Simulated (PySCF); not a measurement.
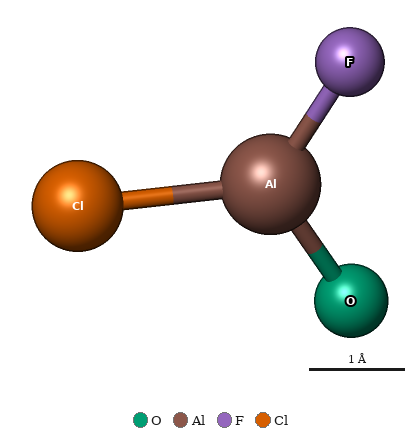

*The structure (ball-and-stick view, seen at a tilt). Sticks mark near contacts.*

**Run report: AlClOF, single-point calculation**

AlClOF, multiplicity 4, computed with RPA (PBE)/6-311+G**, UKS (PySCF 2.14.0).

The geometry is that of the parent species in another charge or spin state. The geometry comes from this level: PBE0-D4/def2-TZVP.

Input file (job.py):
```python
from pyscf import gto, dft
from pyscf.gw.urpa import URPA

system = gto.Mole()
system.atom = [
    ('O', (0.993300, 0.591700, 1.294800)),
    ('Al', (0.061900, -0.095200, 0.016700)),
    ('F', (0.278100, -1.671200, -0.348900)),
    ('Cl', (-1.277700, 1.114400, -0.982900)),
]
system.basis = '6-311+g**'
system.spin = 3
system.verbose = 4
system.max_memory = 1860
system.build()

ks = dft.UKS(system, xc='pbe')
ks.conv_tol = 1e-10
ks.grids.level = 5
ks.kernel()
if not ks.converged:
    ks = ks.newton().run(ks.mo_coeff, ks.mo_occ)

rpa = URPA(ks, frozen=12)
rpa.kernel()
e_exx = ks.to_hf().energy_tot(ks.make_rdm1())
e_tot = e_exx + rpa.e_corr
print(f'total energy: {e_tot:.8f} hartree')
```

Run on 1 thread of Arm Neoverse V1, 112 GiB of memory available, shared host.

Run as:
```bash
OMP_NUM_THREADS=1 python job.py
```

Log:
```
[file] SyntaxWarning: invalid escape sequence '\W'
  S = {(paw_set(r)[0], bool(re.search(r"spin_orbit\W+true|paw_fr", str((r.get("files") or {}).get("input") or "")) or re.search("(?i)spin.orbit\W+(value\W+)?(true|yes)|value\W+spin-orbit", json.dumps(r.get("inputs"), default=str)))) for r in records}

PySCF version 2.14.0

[INPUT] num. atoms = 4
[INPUT] num. electrons = 47
[INPUT] charge = 0
[INPUT] spin (= nelec alpha-beta = 2S) = 3
[INPUT] symmetry False subgroup None
[INPUT] Mole.unit = angstrom
[INPUT] Symbol           X                Y                Z      unit          X                Y                Z       unit  Magmom
[INPUT]  1 O      0.993300000000   0.591700000000   1.294800000000 AA    1.877064959530   1.118150947905   2.446817386087 Bohr   0.0
[INPUT]  2 Al     0.061900000000  -0.095200000000   0.016700000000 AA    0.116974047111  -0.179901927059   0.031558426280 Bohr   0.0
[INPUT]  3 F      0.278100000000  -1.671200000000  -0.348900000000 AA    0.525532835242  -3.158110299373  -0.659325444861 Bohr   0.0
[INPUT]  4 Cl    -1.277700000000   1.114400000000  -0.982900000000 AA   -2.414503069357   2.105910793215  -1.857411807835 Bohr   0.0

nuclear repulsion = 186.705653654971
number of shells = 48
number of NR pGTOs = 171
number of NR cGTOs = 104
basis = 6-311+g**
ecp = {}

******** <class 'pyscf.dft.uks.UKS'> ********
method = UKS
initial guess = minao
damping factor = 0
level_shift factor = 0
DIIS = <class 'pyscf.scf.diis.CDIIS'>
diis_start_cycle = 1
diis_space = 8
diis_damp = 0
SCF conv_tol = 1e-10
SCF conv_tol_grad = None
SCF max_cycles = 50
direct_scf = True
direct_scf_tol = 1e-13
number electrons alpha = 25  beta = 22
XC library pyscf.dft.libxc version 7.0.0
    S. Lehtola, C. Steigemann, M. J.T. Oliveira, and M. A.L. Marques.,  SoftwareX 7, 1–5 (2018)
XC functionals = pbe
    J. P. Perdew, K. Burke, and M. Ernzerhof.,  Phys. Rev. Lett. 77, 3865 (1996)
    J. P. Perdew, K. Burke, and M. Ernzerhof.,  Phys. Rev. Lett. 78, 1396 (1997)
    J. P. Perdew, K. Burke, and M. Ernzerhof.,  Phys. Rev. Lett. 77, 3865 (1996)
    J. P. Perdew, K. Burke, and M. Ernzerhof.,  Phys. Rev. Lett. 78, 1396 (1997)
radial grids:
    Treutler-Ahlrichs [JCP 102, 346 (1995); DOI:10.1063/1.469408] (M4) radial grids

becke partition: Becke, JCP 88, 2547 (1988); DOI:10.1063/1.454033
pruning grids: <function nwchem_prune>
grids dens level: 5
symmetrized grids: False
atomic radii adjust function: <function treutler_atomic_radii_adjust>
small_rho_cutoff = 0
Set gradient conv threshold to 1e-05
tot grids = 172952
init E= -877.502408120089
  alpha nocc = 25  HOMO = -0.098426562767538  LUMO = -0.0557394441274147
  beta  nocc = 22  HOMO = -0.392174915306657  LUMO = -0.35880329655008

WARN: HOMO -0.098426562767538 >= LUMO -0.35880329655008

cycle= 1 E= -876.246697599202  delta_E= 1.26  |g|= 1.14  |ddm|= 4.24
  alpha nocc = 25  HOMO = -0.0951278362378709  LUMO = -0.0584240562898102
  beta  nocc = 22  HOMO = -0.129050430493525  LUMO = -0.116080589542418

WARN: HOMO -0.0951278362378709 >= LUMO -0.116080589542418

cycle= 2 E= -862.701638866038  delta_E= 13.5  |g|= 4.16  |ddm|= 23.9
  alpha nocc = 25  HOMO = -0.130149179496594  LUMO = -0.0447389775507742
  beta  nocc = 22  HOMO = -0.216413360664304  LUMO = -0.167791721874218

WARN: HOMO -0.130149179496594 >= LUMO -0.167791721874218

cycle= 3 E= -875.554653308381  delta_E= -12.9  |g|= 1.66  |ddm|= 23.2
  alpha nocc = 25  HOMO = -0.115094872682777  LUMO = -0.0289735004425148
  beta  nocc = 22  HOMO = -0.296725800763145  LUMO = -0.255142918880613

WARN: HOMO -0.115094872682777 >= LUMO -0.255142918880613

cycle= 4 E= -875.154837481988  delta_E=  0.4  |g|= 1.76  |ddm|= 3.38
  alpha nocc = 25  HOMO = -0.114114358842065  LUMO = -0.0260767263971238
  beta  nocc = 22  HOMO = -0.28139050439318  LUMO = -0.235853886219613

WARN: HOMO -0.114114358842065 >= LUMO -0.235853886219613

cycle= 5 E= -876.824024734479  delta_E= -1.67  |g|= 0.708  |ddm|= 1.82
  alpha nocc = 25  HOMO = -0.1330992188137  LUMO = -0.0499258812782496
  beta  nocc = 22  HOMO = -0.335765654026151  LUMO = -0.308429772065776

WARN: HOMO -0.1330992188137 >= LUMO -0.308429772065776

cycle= 6 E= -876.483184363882  delta_E= 0.341  |g|= 0.906  |ddm|= 2.13
  alpha nocc = 25  HOMO = -0.125647924052602  LUMO = -0.0405662062778387
  beta  nocc = 22  HOMO = -0.351582014811916  LUMO = -0.324186002551454

WARN: HOMO -0.125647924052602 >= LUMO -0.324186002551454

cycle= 7 E= -877.10803597897  delta_E= -0.625  |g|= 0.275  |ddm|= 1.08
  alpha nocc = 25  HOMO = -0.110048616321232  LUMO = -0.0253132231551554
  beta  nocc = 22  HOMO = -0.340951197674904  LUMO = -0.33105887565126

WARN: HOMO -0.110048616321232 >= LUMO -0.33105887565126

cycle= 8 E= -876.954381999976  delta_E= 0.154  |g|= 0.585  |ddm|= 0.987
  alpha nocc = 25  HOMO = -0.114125166061467  LUMO = -0.0298773223413146
  beta  nocc = 22  HOMO = -0.346119350103322  LUMO = -0.329030276972145

WARN: HOMO -0.114125166061467 >= LUMO -0.329030276972145

cycle= 9 E= -876.58353145416  delta_E= 0.371  |g|= 0.894  |ddm|= 0.389
  alpha nocc = 25  HOMO = -0.115226666461958  LUMO = -0.0316461776264681
  beta  nocc = 22  HOMO = -0.34318522937875  LUMO = -0.325335098878687

WARN: HOMO -0.115226666461958 >= LUMO -0.325335098878687

cycle= 10 E= -876.594474827844  delta_E= -0.0109  |g|= 0.874  |ddm|= 0.102
  alpha nocc = 25  HOMO = -0.115824266052337  LUMO = -0.0317569083608016
  beta  nocc = 22  HOMO = -0.345585887497716  LUMO = -0.33742595773488

WARN: HOMO -0.115824266052337 >= LUMO -0.33742595773488

cycle= 11 E= -877.046612822237  delta_E= -0.452  |g|= 0.436  |ddm|= 0.503
  alpha nocc = 25  HOMO = -0.114915384941476  LUMO = -0.0310339112324261
  beta  nocc = 22  HOMO = -0.344228822151738  LUMO = -0.334471061389745

WARN: HOMO -0.114915384941476 >= LUMO -0.334471061389745

cycle= 12 E= -877.084567175114  delta_E= -0.038  |g|= 0.35  |ddm|= 0.0978
  alpha nocc = 25  HOMO = -0.116950858212453  LUMO = -0.0331671392240004
  beta  nocc = 22  HOMO = -0.349076226367515  LUMO = -0.333891083604021

WARN: HOMO -0.116950858212453 >= LUMO -0.333891083604021

cycle= 13 E= -877.156542613133  delta_E= -0.072  |g|= 0.064  |ddm|= 0.302
  alpha nocc = 25  HOMO = -0.118280106895262  LUMO = -0.0343411739378983
  beta  nocc = 22  HOMO = -0.348683200643914  LUMO = -0.331721857613122

WARN: HOMO -0.118280106895262 >= LUMO -0.331721857613122

cycle= 14 E= -877.157764780744  delta_E= -0.00122  |g|= 0.0373  |ddm|= 0.0915
  alpha nocc = 25  HOMO = -0.11818144856982  LUMO = -0.034020613883015
  beta  nocc = 22  HOMO = -0.348350082672466  LUMO = -0.329125905297439

WARN: HOMO -0.11818144856982 >= LUMO -0.329125905297439

cycle= 15 E= -877.158566252428  delta_E= -0.000801  |g|= 0.0148  |ddm|= 0.0487
  alpha nocc = 25  HOMO = -0.1183189357104  LUMO = -0.0339337178202126
  beta  nocc = 22  HOMO = -0.348870351586337  LUMO = -0.329372655736298

WARN: HOMO -0.1183189357104 >= LUMO -0.329372655736298

cycle= 16 E= -877.158725697172  delta_E= -0.000159  |g|= 0.00249  |ddm|= 0.0244
  alpha nocc = 25  HOMO = -0.118321129704848  LUMO = -0.0339163782893132
  beta  nocc = 22  HOMO = -0.348869487686616  LUMO = -0.32937014244469

WARN: HOMO -0.118321129704848 >= LUMO -0.32937014244469

cycle= 17 E= -877.158730286034  delta_E= -4.59e-06  |g|= 0.000368  |ddm|= 0.00484
  alpha nocc = 25  HOMO = -0.118318676197514  LUMO = -0.0338955770066887
  beta  nocc = 22  HOMO = -0.348814666309414  LUMO = -0.329351295474435

WARN: HOMO -0.118318676197514 >= LUMO -0.329351295474435

cycle= 18 E= -877.158729964199  delta_E= 3.22e-07  |g|= 0.000808  |ddm|= 0.0028
  alpha nocc = 25  HOMO = -0.118317201620625  LUMO = -0.0338796493861377
  beta  nocc = 22  HOMO = -0.348827743082649  LUMO = -0.329368451422703

WARN: HOMO -0.118317201620625 >= LUMO -0.329368451422703

cycle= 19 E= -877.158730221368  delta_E= -2.57e-07  |g|= 0.000557  |ddm|= 0.00332
  alpha nocc = 25  HOMO = -0.118316573439532  LUMO = -0.0338763114703644
  beta  nocc = 22  HOMO = -0.348840269683095  LUMO = -0.329370564180625

WARN: HOMO -0.118316573439532 >= LUMO -0.329370564180625

cycle= 20 E= -877.158730445275  delta_E= -2.24e-07  |g|= 0.000124  |ddm|= 0.00192
  alpha nocc = 25  HOMO = -0.11831815039838  LUMO = -0.0338794481400207
  beta  nocc = 22  HOMO = -0.348842599483174  LUMO = -0.329366864622194

WARN: HOMO -0.11831815039838 >= LUMO -0.329366864622194

cycle= 21 E= -877.158730455811  delta_E= -1.05e-08  |g|= 1.91e-05  |ddm|= 0.000284
  alpha nocc = 25  HOMO = -0.118317533078428  LUMO = -0.0338794534123899
  beta  nocc = 22  HOMO = -0.348844522910652  LUMO = -0.329367184575335

WARN: HOMO -0.118317533078428 >= LUMO -0.329367184575335

cycle= 22 E= -877.158730456115  delta_E= -3.04e-10  |g|= 3.8e-06  |ddm|= 8.34e-05
  alpha nocc = 25  HOMO = -0.118317683537159  LUMO = -0.0338793654209433
  beta  nocc = 22  HOMO = -0.348844205605612  LUMO = -0.329367264937558

WARN: HOMO -0.118317683537159 >= LUMO -0.329367264937558

cycle= 23 E= -877.158730456102  delta_E= 1.34e-11  |g|= 5.73e-06  |ddm|= 1.46e-05
  alpha nocc = 25  HOMO = -0.118317426590126  LUMO = -0.0338790776848303
  beta  nocc = 22  HOMO = -0.34884628545342  LUMO = -0.329366430758306
```

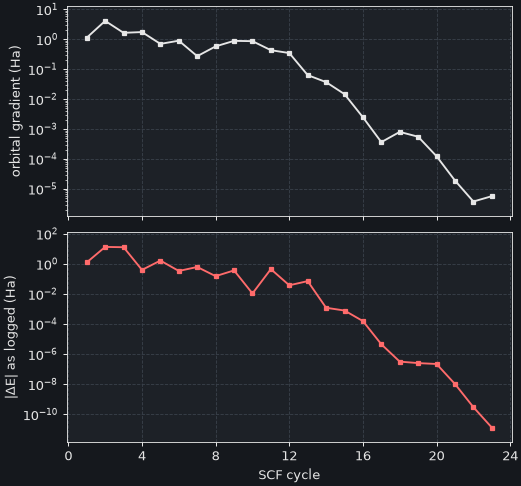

*Convergence of the self-consistent field: orbital gradient and size of the energy change against the SCF cycle.*

The residual falls unevenly and jumps up by a factor of two or more 3 times on the way down.

```
WARN: HOMO -0.118317426590126 >= LUMO -0.329366430758306

Extra cycle  E= -877.158730450092  delta_E= 6.01e-09  |g|= 9.17e-05  |ddm|= 0.000107
SCF not converged.
SCF energy = -877.158730450092 after 50 cycles  <S^2> = 3.7547986  2S+1 = 4.0023986

******** <class 'pyscf.soscf.newton_ah.SecondOrderUKS'> ********
method = SecondOrderUKS
initial guess = minao
damping factor = 0
level_shift factor = 0
DIIS = <class 'pyscf.scf.diis.CDIIS'>
diis_start_cycle = 1
diis_space = 8
diis_damp = 0
SCF conv_tol = 1e-10
SCF conv_tol_grad = None
SCF max_cycles = 50
direct_scf = True
direct_scf_tol = 1e-13
number electrons alpha = 25  beta = 22
XC library pyscf.dft.libxc version 7.0.0
    S. Lehtola, C. Steigemann, M. J.T. Oliveira, and M. A.L. Marques.,  SoftwareX 7, 1–5 (2018)
XC functionals = pbe
    J. P. Perdew, K. Burke, and M. Ernzerhof.,  Phys. Rev. Lett. 77, 3865 (1996)
    J. P. Perdew, K. Burke, and M. Ernzerhof.,  Phys. Rev. Lett. 78, 1396 (1997)
    J. P. Perdew, K. Burke, and M. Ernzerhof.,  Phys. Rev. Lett. 77, 3865 (1996)
    J. P. Perdew, K. Burke, and M. Ernzerhof.,  Phys. Rev. Lett. 78, 1396 (1997)
radial grids:
    Treutler-Ahlrichs [JCP 102, 346 (1995); DOI:10.1063/1.469408] (M4) radial grids

becke partition: Becke, JCP 88, 2547 (1988); DOI:10.1063/1.454033
pruning grids: <function nwchem_prune>
grids dens level: 5
symmetrized grids: False
atomic radii adjust function: <function treutler_atomic_radii_adjust>
small_rho_cutoff = 0
******** <class 'pyscf.dft.uks.UKS'> Newton solver flags ********
SCF tol = 1e-10
conv_tol_grad = None
max. SCF cycles = 50
direct_scf = True
direct_scf_tol = 1e-13
max_cycle_inner = 12
max_stepsize = 0.05
ah_start_tol = 1e+09
ah_level_shift = 0
ah_conv_tol = 1e-12
ah_lindep = 1e-14
ah_start_cycle = 1
ah_max_cycle = 40
ah_grad_trust_region = 2.5
kf_interval = 4
kf_trust_region = 5
canonicalization = True
Set conv_tol_grad to 1e-05
  alpha nocc = 25  HOMO = -0.118321334108297  LUMO = -0.0338830007248098
  beta  nocc = 22  HOMO = -0.348815690028668  LUMO = -0.329385654288447

WARN: HOMO -0.118321334108297 >= LUMO -0.329385654288447

Initial guess E= -877.158730450092  |g|= 9.16584e-05
macro= 0  E= -877.158730456119  delta_E= -6.02745e-09  |g|= 4.29677e-06  2 KF 6 JK
macro= 1  E= -877.158730456121  delta_E= -2.04636e-12  |g|= 1.13725e-06  1 KF 2 JK
Canonicalize SCF orbitals
macro X = 2  E=-877.158730456121  |g|= 1.13725e-06  total 4 KF 11 JK

WARN: HOMO -0.11831765991232542 > LUMO -0.32936721605370434 was found in the canonicalized orbitals.

converged SCF energy = -877.158730456121  <S^2> = 3.7547991  2S+1 = 4.0023988
Default auxbasis heavyaug-cc-pvtz-ri is used for Al 6-311+g**
Default auxbasis heavyaug-cc-pvtz-ri is used for F 6-311+g**
Default auxbasis heavyaug-cc-pvtz-ri is used for Cl 6-311+g**
Default auxbasis heavyaug-cc-pvtz-ri is used for O 6-311+g**

******** <class 'pyscf.gw.urpa.URPA'> ********
nocc = (np.int64(13), np.int64(10)), nmo = (92, 92)
frozen orbitals 12
mem_avail = 1534.46  mem_blk = 0.09  auxlen = 506

******** <class 'pyscf.df.df.DF'> ********
auxbasis = auxmol.basis = {'Al': 'heavyaug-cc-pvtz-ri', 'F': 'heavyaug-cc-pvtz-ri', 'Cl': 'heavyaug-cc-pvtz-ri', 'O': 'heavyaug-cc-pvtz-ri'}
Lowest orbital energy difference: ( 3.1425e-02,  1.9477e-02)
E(URPA) = -876.527204611555  E_corr = -0.950521402692237  E_hf = -875.576683208862
total energy: -876.53132819 hartree
```

Results in brief:

- outcome: converged
- total energy: −876.531328 hartree
- SCF energy: −877.158730 hartree
- correlation energy: −0.950521 hartree
- basis functions: 104
- ⟨S²⟩: 3.755
- wall time: 77 s
- peak memory: 0.73 GiB

Notes:

Further notes kept with the run: occupied level above an empty one; the logged alpha LUMO, the gap or both are in doubt.
